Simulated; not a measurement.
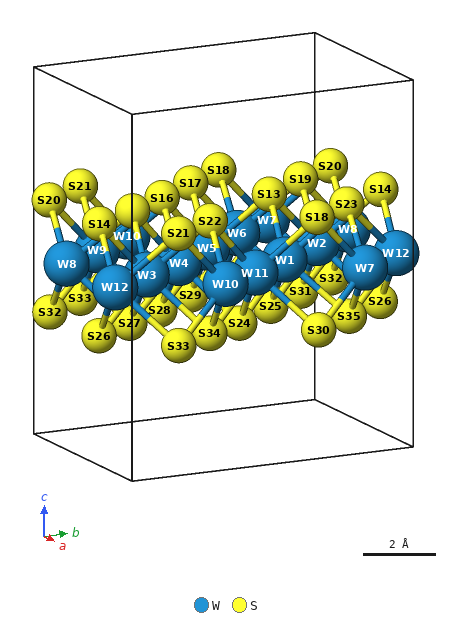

The structure as given in the input (ball-and-stick view of the cell of the calculation, with the vacuum cut short, seen slightly off an axis; atoms are numbered from 1 in the order of the input). An atom can appear more than once, as a periodic image. Near neighbours in the periodic cell (some may lie outside the picture): W has 5 S at 2.39 to 2.41 Å; W has 6 S at 2.40 to 2.44 Å; S has 3 W at 2.39 to 2.44 Å.

## Geometry relaxation of W12S23 (charge +1) (part 1 of 3)

W12S23 (defect cell, 35 atoms in the cell, total charge +1), computed with DFT PBE+D3(BJ), scalar-relativistic, plane waves, PAW, spin-polarised.

The structure derives from a Materials Project entry. It belongs to a series of runs on one base structure; here: S vacancy (site i), charge +1, atoms relaxed at the host's cell, started again with a moment of 3 μB. Figures and captions count atoms from 1; the log counts them from 0 in places.

## The input
```yaml
crystal:
  lattice:
    - [0.0, -10.9455797038, 0.0]
    - [-9.4791500826, 5.4727898519, 0.0]
    - [0.0, 0.0, -16.939467192]
  atoms:
    - { symbol: W, position: [0.666308992, 0.6595221946, -0.0033096715], spin: 1.0 }
    - { symbol: W, position: [0.5000292641, 0.8324348224, 0.0011632796] }
    - { symbol: W, position: [0.6663358344, 0.1688128544, -0.0004122831] }
    - { symbol: W, position: [0.5064190884, 0.339639698, -0.0033440156], spin: 1.0 }
    - { symbol: W, position: [0.3355868205, 0.4995833197, -0.0003667288] }
    - { symbol: W, position: [0.1655069938, 0.6658811217, 0.0011564591] }
    - { symbol: W, position: [-0.0029430107, 0.83026123, -0.0003771109] }
    - { symbol: W, position: [0.333457355, 0.0004745286, 0.0011403114] }
    - { symbol: W, position: [0.1672475187, 0.1667201133, 0.0011251211] }
    - { symbol: W, position: [-0.0007908282, 0.3333410711, 0.0011264592] }
    - { symbol: W, position: [0.8263432719, 0.4996485675, -0.0033821367], spin: 1.0 }
    - { symbol: W, position: [0.8326235476, 0.9986947842, 0.0011404198] }
    - { symbol: S, position: [0.5044964234, 0.6620772273, 0.0919706193] }
    - { symbol: S, position: [0.6663470306, 0.0012421316, 0.0933906811] }
    - { symbol: S, position: [0.5038479264, 0.1753002338, 0.0919443357] }
    - { symbol: S, position: [0.3420619409, 0.3370649496, 0.0919436731] }
    - { symbol: S, position: [0.1679906272, 0.4995599925, 0.0934265827] }
    - { symbol: S, position: [-0.0094218895, 0.6613161716, 0.0919683564] }
    - { symbol: S, position: [0.333001456, 0.8329661651, 0.0940845841] }
    - { symbol: S, position: [0.1646466227, 0.9979112759, 0.0934209244] }
    - { symbol: S, position: [0.9997124543, 0.1662656372, 0.0940137544] }
    - { symbol: S, position: [0.8288284314, 0.3378445448, 0.0918947164] }
    - { symbol: S, position: [0.8281343158, 0.8238722528, 0.0919422785] }
    - { symbol: S, position: [0.666329611, 0.499653611, 0.9007490395] }
    - { symbol: S, position: [0.5017346485, 0.667489733, 0.9063149205] }
    - { symbol: S, position: [0.666318917, -0.0005771355, 0.9082804502] }
    - { symbol: S, position: [0.4984777186, 0.1671384153, 0.9063075421] }
    - { symbol: S, position: [0.3339086469, 0.3318013238, 0.9062864866] }
    - { symbol: S, position: [0.1663196779, 0.4996513184, 0.9082867707] }
    - { symbol: S, position: [-0.0010787752, 0.6642312287, 0.9062874862] }
    - { symbol: S, position: [0.3329992559, 0.8329568588, 0.9086247617] }
    - { symbol: S, position: [0.1663723513, 0.999626328, 0.9082737612] }
    - { symbol: S, position: [0.9997193992, 0.1662649701, 0.9086374314] }
    - { symbol: S, position: [0.8341609223, 0.3349459833, 0.9062840777] }
    - { symbol: S, position: [0.8309456268, 0.831958156, 0.906303501] }
  host:
    lattice:
      - [3.1597166942, 0.0, 0.0]
      - [-1.5798583471, 2.7363949259, 0.0]
      - [0.0, 0.0, 16.939467192]
    atoms:
      - { symbol: W, position: [0.3333333333, 0.6666666667, 0.0] }
      - { symbol: S, position: [0.6666666667, 0.3333333333, 0.9069626205] }
      - { symbol: S, position: [0.6666666667, 0.3333333333, 0.0930373795] }
total_charge: 1
basis:
  ecutwfc: 420
  xc_grid: 2
kpoints:
  mp_grid: { grid: [2, 2, 2], shift: [0.0, 0.0, 0.0] }
hamiltonian:
  xc: pbe
  dispersion: d3bj
scf:
  occupations: { method: gaussian, width: 0.01 }
output:
  forces: true
  stress: false
  eigenvalues: true
  populations: true
  charged_corrections:
    defect_position: [0.66666667, 0.5, 0.09303738]
    epsilon: [[5.6101, 0.0, 0.0], [0.0, 5.6101, 0.0], [0.0, 0.0, 1.4325]]
  write_density: true
  write_potential: true
  elf: true
  volumetric_format: npy
magnetization:
  spin_polarized: true
relax:
  adjacent_minimum: "off"
  f_tol: 0.025
  max_steps: 45
```

Run on 4 threads of Intel Xeon (Sapphire Rapids), 32 GiB of memory available, shared host.

Command:
```bash
dft run input.yaml --threads 4 --pin off --max-ram 10240MiB --backend cpu --events-out ev --progress --plain --runs-dir out
```

## Log
```
Engine: dft, x86_64-unknown-linux-gnu
Pseudopotentials: kind: paw
Pseudopotential: W, paw, valence charge 14, recommended cutoff 420 eV (normal), W.paw
Pseudopotential: S, paw, valence charge 6, recommended cutoff 420 eV (normal), S.paw
Functional definition: PBE
  parameter kappa = 0.804
  parameter beta = 0.06672455060314922
  exchange = pbe_x(kappa = kappa, mu = beta*pi^2/3)
  correlation = pbe_c(beta = beta)
Crystal: 35 atoms, lattice volume = 1757.551 Å³
Basis set: ecut = 420 eV, 34413 PW (Γ), exchange–correlation on 150×150×240 points (8 copies of the dense FFT grid, shifted against one another)
Bands: 189, of which v1, the nominal top of the filled ones, is band 153 counted from 1 (152 counted from 0)
Symmetry: 1 space group operations
Space group: P1 (ITA 1), of the structure as read, at distance tolerance 1.2e-4 Å
Magnetic group: BNS 1.1 (UNI 1), of the structure as read, at distance tolerance 1.2e-4 Å
k-points: 8
Non-local potential: W, projectors of the file, l = 0: 3, l = 1: 2, l = 2: 2, l = 3: 1
Non-local potential: S, projectors of the file, l = 0: 2, l = 1: 2, l = 2: 2
PAW form: soft (Blöchl's): semilocal exchange-correlation on the pseudo side does not see the compensation charge
PAW one-centre angular grid: W, 590 points (default); XC on 64 Gauss nodes
PAW one-centre angular grid: S, 110 points (default); XC on 64 Gauss nodes
Initial density: superposition of atomic densities (neutral atoms scaled as one to the charged cell's electrons: chi_scale 0, normalization atom)
Starting moments: Σ|m| = 3 μB on 3 of 35 sites
Initial wavefunctions: pseudopotential atomic-orbital guess
Functional: x = pbe(κ = 0.804, μ = 0.2195149727645171), c = pbe(β = 0.06672455060314922)
SCF iter   1: F=—  HF=-145408.300317 eV  |F-HF|=—  |Δ(HF+E_count)|=         —  Δρ=1.42e-2 (↑1.42e-2 ↓1.35e-2)  dr2=2.06e1  dr2_m=2.15e-1  M=0.500 μB ∫|m|=1.869 μB  β_m=0.30  ethr=3.10e-3  ⟨swp⟩=8.9  Hψ=15922  notcnv=0  defer=50
Mixer restart at iter 1: flushing history
preconditioner: auto → Resta (q_TF=auto, 2.038 Å⁻¹)  ε∞=3.3  [insulator: Δε(μ)=0.069 eV  Ē_g=8.455 eV  σ=0.010 eV  W_gap=0.66  n_scr=262 (ndim 8)  ℏωp=12.8 eV  f_vac=0.601  D(μ)=38.56/eV (n_scr^D=250)  ε∞_Penn≈3.3  vacuum switching on, ρ_ref=5.2e-3 e/Å³]
spin=Collinear: Resta preconditioning applied to the charge; magnetization (m = ρ↑ − ρ↓) channel mixes plain (no charge-response kernel on spin).
SCF iter   2: F=—  HF=-145404.572602 eV  |F-HF|=—  |Δ(HF+E_count)|=    3.73e0  Δρ=9.59e-3 (↑9.59e-3 ↓9.34e-3)  dr2=8.27e0  dr2_m=1.37e-1  M=0.500 μB ∫|m|=1.569 μB  β_m=0.55  ethr=3.10e-3  ⟨swp⟩=2.6  Hψ=4727  notcnv=0  defer=458
SCF iter   3: F=—  HF=-145402.894756 eV  |F-HF|=—  |Δ(HF+E_count)|=    1.68e0  Δρ=3.06e-3 (↑3.06e-3 ↓2.48e-3)  dr2=1.29e0  dr2_m=2.09e-2  M=0.500 μB ∫|m|=1.026 μB  β_m=0.53  ethr=2.71e-3  ⟨swp⟩=2.8  Hψ=4670  notcnv=0  defer=458
SCF iter   4: F=—  HF=-145402.816802 eV  |F-HF|=—  |Δ(HF+E_count)|=   7.80e-2  Δρ=1.69e-3 (↑1.41e-3 ↓1.69e-3)  dr2=1.84e-1  dr2_m=1.15e-2  M=0.500 μB ∫|m|=0.891 μB  β_m=0.60  ethr=4.23e-4  ⟨swp⟩=3.0  Hψ=4446  notcnv=0  defer=482
SCF iter   5: F=—  HF=-145402.859243 eV  |F-HF|=—  |Δ(HF+E_count)|=         —  Δρ=9.10e-4 (↑7.17e-4 ↓9.10e-4)  dr2=4.45e-2  dr2_m=7.71e-3  M=0.488 μB ∫|m|=0.615 μB  β_m=0.60  ethr=6.03e-5  ⟨swp⟩=3.0  Hψ=5017  notcnv=0  defer=500
SCF iter   6: F=—  HF=-145402.857398 eV  |F-HF|=—  |Δ(HF+E_count)|=   1.84e-3  Δρ=4.00e-4 (↑4.00e-4 ↓3.16e-4)  dr2=1.22e-2  dr2_m=1.26e-3  M=0.490 μB ∫|m|=0.557 μB  β_m=0.59  ethr=1.46e-5  ⟨swp⟩=3.0  Hψ=4533  notcnv=0  defer=500
SCF iter   7: F=—  HF=-145402.857476 eV  |F-HF|=—  |Δ(HF+E_count)|=   7.75e-5  Δρ=2.18e-4 (↑2.13e-4 ↓2.18e-4)  dr2=3.62e-3  dr2_m=4.44e-4  M=0.492 μB ∫|m|=0.544 μB  β_m=0.64  ethr=4.01e-6  ⟨swp⟩=3.1  Hψ=4610  notcnv=0  defer=500
SCF iter   8: F=—  HF=-145402.857736 eV  |F-HF|=—  |Δ(HF+E_count)|=   2.61e-4  Δρ=1.44e-4 (↑1.32e-4 ↓1.44e-4)  dr2=2.35e-3  dr2_m=1.47e-4  M=0.494 μB ∫|m|=0.538 μB  β_m=0.54  ethr=1.19e-6  ⟨swp⟩=2.7  Hψ=5292  notcnv=0  defer=500
SCF iter   9: F=—  HF=-145402.857549 eV  |F-HF|=—  |Δ(HF+E_count)|=   1.88e-4  Δρ=4.53e-5 (↑4.53e-5 ↓4.47e-5)  dr2=1.51e-4  dr2_m=1.85e-5  M=0.494 μB ∫|m|=0.533 μB  β_m=0.55  ethr=7.70e-7  ⟨swp⟩=2.0  Hψ=4042  notcnv=0  defer=500
SCF iter  10: F=—  HF=-145402.857558 eV  |F-HF|=—  |Δ(HF+E_count)|=   8.79e-6  Δρ=2.03e-5 (↑1.95e-5 ↓2.03e-5)  dr2=5.89e-5  dr2_m=2.64e-6  M=0.495 μB ∫|m|=0.532 μB  β_m=0.49  ethr=4.95e-8  ⟨swp⟩=2.9  Hψ=6087  notcnv=0  defer=500
SCF iter  11: F=—  HF=-145402.857555 eV  |F-HF|=—  |Δ(HF+E_count)|=   2.16e-6  Δρ=8.44e-6 (↑8.44e-6 ↓8.31e-6)  dr2=4.36e-6  dr2_m=5.99e-7  M=0.495 μB ∫|m|=0.532 μB  β_m=0.60  ethr=1.93e-8  ⟨swp⟩=2.0  Hψ=3777  notcnv=0  defer=500
SCF iter  12: F=—  HF=-145402.857558 eV  |F-HF|=—  |Δ(HF+E_count)|=   2.29e-6  Δρ=5.51e-6 (↑5.17e-6 ↓5.51e-6)  dr2=5.11e-6  dr2_m=1.04e-7  M=0.495 μB ∫|m|=0.532 μB  β_m=0.60  ethr=1.43e-9  ⟨swp⟩=2.6  Hψ=5508  notcnv=0  defer=500
SCF iter  13: F=-145402.857558 eV  HF=-145402.857558 eV  |F-HF|=4.05e-8  |Δ(HF+E_count)|=   1.17e-7  Δρ=2.08e-6 (↑2.08e-6 ↓1.80e-6)  dr2=2.06e-7  dr2_m=2.71e-8  M=0.495 μB ∫|m|=0.532 μB  ethr=1.43e-9  ⟨swp⟩=20.6  Hψ=31967  notcnv=0
SCF 1 converged in 13 iterations: F = -145402.857558 eV  dr2 = 2.06e-7
  greatest PAW one-centre occupation: 1.000 electrons in one spin orbital (limit 2), on the W atom at site 3 (counted from 0), in its partial waves of l = 0
relax step   1: F+E_penalty+E_count = -145402.85755762 eV  Δ(F+E_penalty+E_count) = +0.000e0 eV  max|allowed force component| = 1.400e-2 eV/Å  Δτ_max = 0.0000 Å  (13 SCF iters, dr2 threshold 1.56e-5 eV, accepted)
Initial density: handed on by an earlier stage of this run
Starting moments: Σ|m| = 3 μB on 3 of 35 sites; this step starts from the density that it was given
Initial wavefunctions: those handed on with the density
iter 1 solved again at ethr=8.16e-11 eV; its pass at ethr=3.10e-3 eV (dr2=2.49e-7 eV) is discarded
SCF iter   1: F=—  HF=-145402.857558 eV  |F-HF|=—  |Δ(HF+E_count)|=         —  Δρ=2.14e-6 (↑2.14e-6 ↓1.74e-6)  dr2=2.50e-7  dr2_m=2.74e-8  M=0.495 μB ∫|m|=0.532 μB  β_m=0.65  ethr=8.16e-11  ⟨swp⟩=1.0  Hψ=7104  notcnv=0
preconditioner: auto → Resta (q_TF=auto, 2.038 Å⁻¹)  ε∞=3.4  [insulator: Δε(μ)=0.036 eV  Ē_g=8.233 eV  σ=0.010 eV  W_gap=0.99  n_scr=262 (ndim 8)  ℏωp=12.8 eV  f_vac=0.615  D(μ)=2.07/eV (n_scr^D=2)  ε∞_Penn≈3.4  vacuum switching on, ρ_ref=4.9e-3 e/Å³]
spin=Collinear: Resta preconditioning applied to the charge; magnetization (m = ρ↑ − ρ↓) channel mixes plain (no charge-response kernel on spin).
SCF iter   2: F=—  HF=-145402.857558 eV  |F-HF|=—  |Δ(HF+E_count)|=   1.23e-7  Δρ=1.43e-6 (↑9.00e-7 ↓1.43e-6)  dr2=1.97e-7  dr2_m=9.05e-9  M=0.495 μB ∫|m|=0.533 μB  β_m=0.43  ethr=8.16e-11  ⟨swp⟩=2.0  Hψ=4328  notcnv=0
SCF iter   3: F=—  HF=-145402.857558 eV  |F-HF|=—  |Δ(HF+E_count)|=   4.31e-9  Δρ=9.12e-7 (↑9.12e-7 ↓8.17e-7)  dr2=2.40e-8  dr2_m=7.06e-9  M=0.495 μB ∫|m|=0.533 μB  β_m=0.59  ethr=6.46e-11  ⟨swp⟩=2.0  Hψ=4047  notcnv=0
iter 4 did not close the SCF: its close was put off for a magnetic moment that had not settled (scf_convergence_deferred on its scf_iter line)
SCF iter   4: F=-145402.857558 eV  HF=-145402.857558 eV  |F-HF|=1.33e-8  |Δ(HF+E_count)|=   5.41e-8  Δρ=4.09e-7 (↑2.52e-7 ↓4.09e-7)  dr2=1.79e-8  dr2_m=6.39e-10  M=0.495 μB ∫|m|=0.533 μB  β_m=0.52  ethr=7.87e-12  ⟨swp⟩=8.0  Hψ=22919  notcnv=0
SCF iter   5: F=-145402.857558 eV  HF=-145402.857558 eV  |F-HF|=2.91e-9  |Δ(HF+E_count)|=   1.11e-9  Δρ=1.58e-7 (↑1.30e-7 ↓1.58e-7)  dr2=3.47e-9  dr2_m=9.73e-11  M=0.495 μB ∫|m|=0.533 μB  ethr=5.86e-12  ⟨swp⟩=7.8  Hψ=19718  notcnv=0
SCF 2 converged in 5 iterations: F = -145402.857558 eV  dr2 = 3.47e-9
relax step   2: F+E_penalty+E_count = -145402.85755774 eV  Δ(F+E_penalty+E_count) = -1.263e-7 eV  max|allowed force component| = 1.399e-2 eV/Å  Δτ_max = 0.0000 Å  (5 SCF iters, accepted)
```

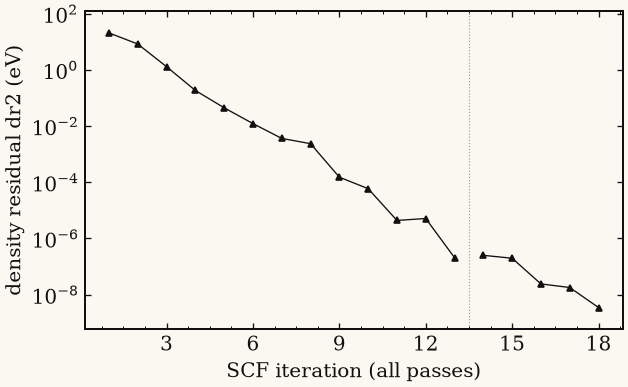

Convergence of the self-consistent field: density residual dr2 against the SCF iteration. The dotted lines part the SCF passes of the relaxation: geometry steps, rejected trials and re-solves on a re-selected basis. The passes take 13 and 5 iterations.

```
WARN: The output density's exchange-correlation potential varies sharply where the density is thin. Do not read a vacuum level from v_tot or v_xc, or from such a field of the output density. On a cell that repeats whose density bears no net charge and no dipole along the vacuum's axis use v_es (v_loc + v_h of the components); under efield.dipole_correction with no amplitude use v_es + v_field, which holds any external_charges[].barrier, or the levels of the report's work_function block, which leave it out; under a non-zero efield.amplitude the vacuum is tilted and has no level; on a cell that repeats and bears such a dipole with no correction it is tilted too, and efield.dipole_correction with no amplitude gives each side of its ramp a level where efield: is served; in a cell that repeats whose density bears a net charge (total_charge, or a fill off its count) it is curved and has none; of a slab under crystal.periodic whose density bears no net charge use v_es, which has a level on each side, short of where the two are joined; of another it falls or rises all the way out and has none; of a slab beside external_charges read slab_vacuum_level instead, which it has where they leave it neutral. The grid or the basis barely resolves most such structure, and the values can differ between equally converged runs; as a rule a tighter scf.convergence.dr2_threshold does not remove it. Where the density itself ripples (under the LDA too) a higher basis.ecutwfc lessens it. The files hold the spikes' plane waves up to the density's cutoff. Files: v_tot_of_output_density and the like, and their columns of v_z.tsv (output.write_potential); v_xc_of_output_density and the like, and their columns of v_comp_z.tsv (output.write_potential_components). Measured: with its Gaussian average of σ = 0.25 Å subtracted twice, the exchange-correlation potential is over 0.1 eV at 18 of the grid points where the equally averaged density (valence and model cores) is under 1e-3 e/Å³, and 0.199 eV at the most among them, at an averaged density of 1.2e-8 e/Å³. The input density's (outcome.potential() and, of a run that writes arrays, v_tot and v_xc) is over 0.1 eV, so measured, at 12 points of its own thin density, 0.190 eV at the most. See output.write_potential in the manual, Limitations
SCF converged after 5 iterations
Magnetization: 0.4950 μB (152.7475 up, 152.2525 down)
Absolute magnetization: 0.5328 μB (∫|ρ↑−ρ↓|, with the PAW one-centre terms)
Spin contamination: 0.0002 ħ² per cell (⟨S²⟩ above its minimum at these occupations)
Per-site moments (μB) at R_I (Å): [(0.014508052357358872, 0.9851448025792755), (0.02531320863525839, 0.993638084490459), (0.016967088587205564, 0.9883397974721907), (0.014588320152440533, 0.9852573402669694), (0.0169167638358283, 0.9882594121102528), (0.025280475490464322, 0.993570200363602), (0.016894255543528577, 0.9882651920500224), (0.025371936838904287, 0.9936409834347498), (0.02537373936879227, 0.9935559490449805), (0.025356343850238165, 0.9936870008164815), (0.014515062457286497, 0.985254751764285), (0.02533131602899026, 0.9936360576938457), (0.0031353898058952977, 0.9882594121102528), (0.00313345391859258, 0.9938677718360355), (0.003166856002839872, 0.9884564820666694), (0.0031615572105088223, 0.9883276298440629), (0.003147332421451136, 0.9939859705517584), (0.0031473119080389703, 0.9883159607909069), (0.0008731104044274136, 0.9960516636482442), (0.0031420956389675942, 0.9939960804379794), (0.0008583479063924544, 0.9959514130849411), (0.0031332040811822234, 0.9883397974721907), (0.0031228764818354423, 0.9882651920500224), (0.003145961698201258, 0.9851448025792755), (0.000746593505980977, 0.9894235243484695), (0.003137052410432108, 0.9936360576938457), (0.0007306997863940085, 0.9892044909857427), (0.0007329374678649918, 0.9894964996920582), (0.0031409373521182303, 0.993570200363602), (0.0007390921541768906, 0.9893032451115338), (0.003804513232701609, 0.9941885819915636), (0.003142899668532648, 0.9935559490449805), (0.003779862189268332, 0.9941029098955392), (0.0007404538003591294, 0.9894047823077305), (0.0007347367410322236, 0.9893782084742289)]
Free energy (F): -145402.857558 eV
```

The PBE+D3(BJ) relaxation behind this (35 atoms in its input) needed 3.2 min of wall time on 4 threads of Intel Xeon Platinum 8488C (Sapphire Rapids). The machine was shared, and the program was a development build.
